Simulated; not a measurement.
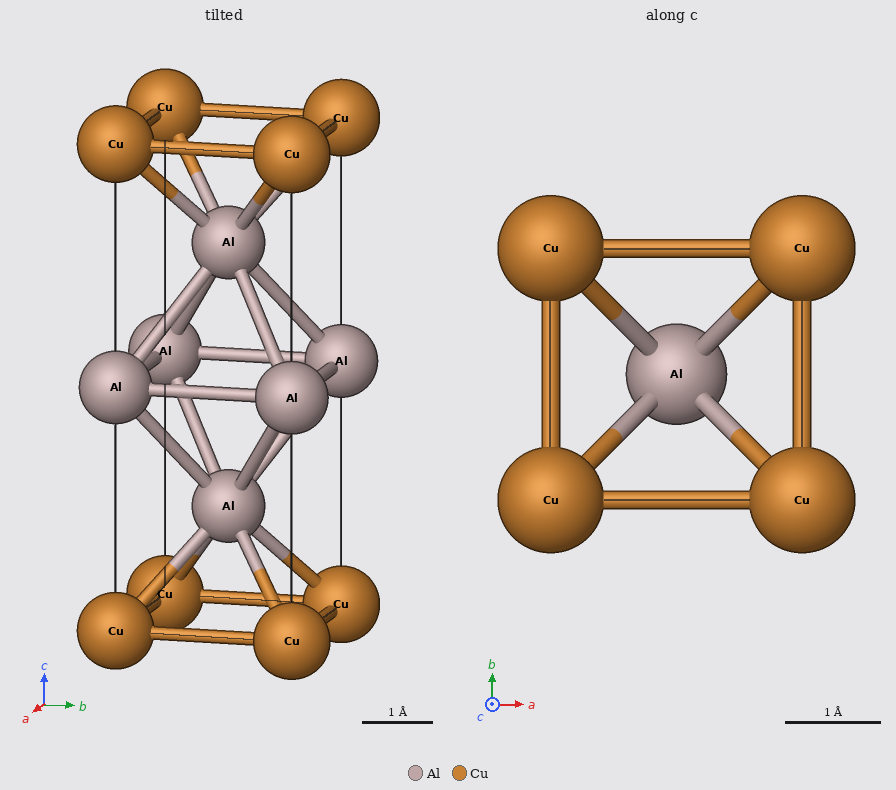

Ball-and-stick drawing of the structure, looking slightly off an axis and along the c axis. The parallelepiped is the conventional unit cell. Cell: a = 2.646 Å, b = 2.646 Å, c = 7.196 Å, α = 90.00°, β = 90.00°, γ = 90.00°.

- Composition: Al3Cu.
- The symmetry is that of P4/mmm (No. 123), on a primitive tetragonal lattice.
- The cell comprises 1 formula unit: 3 Al, 1 Cu.
- The neighbours of Cu are eight Al and four Cu in a distorted cuboctahedral arrangement (about 2.5 Å to Al, 2.6 Å to Cu). Al takes two kinds of site: 1b with twelve Al in a cuboctahedral arrangement at about 2.6 to 2.7 Å; 2h with eight Al and four Cu in a distorted cuboctahedral arrangement (about 2.6 to 2.7 Å to Al, 2.5 Å to Cu).
- The bonds build a three-dimensional framework.

The structure comes from a structure listed in the Materials Project. It was relaxed with DFT PBE, scalar-relativistic, plane waves, PAW under a constraint or pressure on the cell, so some stress remains.

At this level of theory the cell isn't at rest (compressed, at 25 GPa), so its distances can differ from those at equilibrium, the more so the softer the solid.

Run time: the PBE cell relaxation behind this (4 atoms in its input) took 40 s of wall time on one thread of AMD EPYC 9R45 (Zen 5), with a peak memory of 0.54 GiB. Launch command: `dft run input.yaml --threads 1 --pin off --max-ram 3072MiB --backend cpu --events-out ev --progress --plain --runs-dir out`. The host was shared with other jobs. The program was a development build.
